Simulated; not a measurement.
# MnO2 (Pyrolusite): the cost of one run

Method: DFT PBE+U (U_eff = 3.9 eV on Mn 3d), scalar-relativistic, plane waves, PAW.

### 1 The system as given

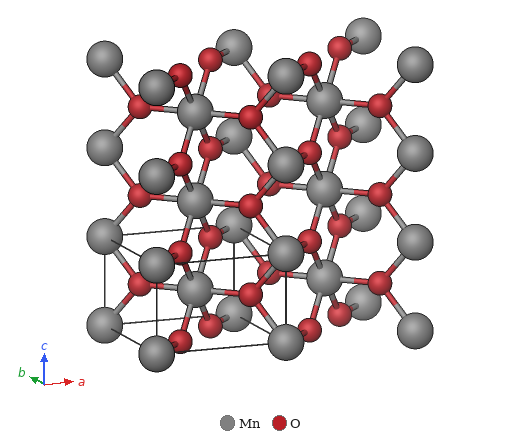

The starting structure, seen slightly off an axis (manganese grey, oxygen red). 2×1×3 cells are drawn. Atoms on the faces are drawn again on the opposite ones.

As a file:

```
CELL_PARAMETERS angstrom
4.39830 0.00000 0.00000
0.00000 4.39830 0.00000
0.00000 0.00000 2.87300
ATOMIC_POSITIONS crystal
Mn 0.00000 0.00000 0.00000
Mn 0.50000 0.50000 0.50000
O 0.30515 0.30515 0.00000
O 0.19485 0.80515 0.50000
O 0.69485 0.69485 0.00000
O 0.80515 0.19485 0.50000
```

Starting moments: Mn 3.00 μB.

### 2 First run, at the start cell

input.yaml

```yaml
crystal:
  lattice:
    - [4.3983, 0.0, 0.0]
    - [0.0, 4.3983, 0.0]
    - [0.0, 0.0, 2.873]
  atoms:
    - { symbol: Mn, position: [0.0, 0.0, 0.0], spin: 3.0 }
    - { symbol: Mn, position: [0.5, 0.5, 0.5], spin: 3.0 }
    - { symbol: O, position: [0.30515, 0.30515, 0.0] }
    - { symbol: O, position: [0.19485, 0.80515, 0.5] }
    - { symbol: O, position: [0.69485, 0.69485, 0.0] }
    - { symbol: O, position: [0.80515, 0.19485, 0.5] }
basis:
  ecutwfc: 420
  ecutrho_ratio: 4
kpoints:
  mp_grid: { grid: [3, 3, 5] }
hamiltonian:
  xc: pbe
  hubbard: { sites: [{ species: Mn, l: d, u_eff: 3.9 }] }
scf:
  occupations: { method: gaussian, width: 0.05 }
output:
  forces: true
  stress: true
  eigenvalues: true
  populations: true
  hubbard: { sites: [{ species: Mn, l: d }] }
magnetization:
  spin_polarized: true
```

The run is started by

```bash
$ dft run input.yaml --threads 8 --pin off --max-ram 22528MiB --backend cpu --events-out ev --progress --plain --runs-dir out
```

Q: Estimate wall time and peak memory on 8 threads of Intel Xeon Platinum 8375C at 2.90GHz (Ice Lake), shared host.

About 2.5 s, with a peak of 0.46 GiB.
